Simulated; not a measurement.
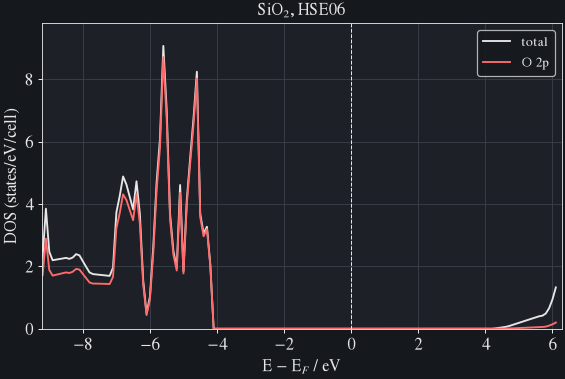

Density of states. Energies are counted from the Fermi level. The partial curves are projected on Löwdin-orthogonalised atomic shells.

The input:

```
crystal:
  lattice:
    - [2.6863228086, -0.0669273618, 0.0]
    - [-1.2853438345, 2.3598094692, 0.0]
    - [0.0, 0.0, 37.22315716]
  atoms:
    - { symbol: Si, position: [0.5000002801, 0.4999997199, 0.2158335671] }
    - { symbol: Si, position: [0.5000002801, 0.4999997199, 0.3483313669] }
    - { symbol: O, position: [0.1666485732, 0.8333514268, 0.2404588395] }
    - { symbol: O, position: [0.8333511467, 0.1666488533, 0.1911774376] }
    - { symbol: O, position: [0.8333511467, 0.1666488533, 0.3729874964] }
    - { symbol: O, position: [0.1666485732, 0.8333514268, 0.3237060944] }
  periodic: [true, true, false]
basis:
  ecutwfc: 420
kpoints:
  mp_grid: { grid: [6, 6, 1] }
  band_path:
    path:
      - [0.0, 0.0, 0.0]
      - [0.5, -3.504e-05, 0.0]
      - [0.33333333, 0.33329829, 0.0]
      - [0.0, 0.0, 0.0]
    npoints: 4
hamiltonian:
  xc: hse06
scf:
  occupations: { method: gaussian, width: 0.02 }
output:
  forces: true
  stress: true
  eigenvalues: true
  populations: true
  dos: { projected: true, de: 0.02 }
  bader: false
  write_density: true
  write_potential: true
  elf: true
  volumetric_format: npy
```

Run as:
```bash
dft run input.yaml --threads 1 --pin off --max-ram 2560MiB --backend cpu --events-out ev --progress --plain --runs-dir out
```

Metal or insulator, going by the density of states?

Answer. There is a gap; over the k points computed it is 8.45 eV.

Which states form the top of the valence band?

Answer. By projected weight, the top eV of the valence band is O 2p almost alone.

The structure is an invented one, so it need not be a known or stable phase. The atoms aren't at rest in this cell (largest force 0.7 eV/Å), so the relaxed material can differ.

The HSE06 single point behind this (6 atoms in its input) needed 11 min on one thread of Intel Xeon 6975P-C (Granite Rapids), with a peak memory of 2 GiB. The host was shared, and the program was a development build.
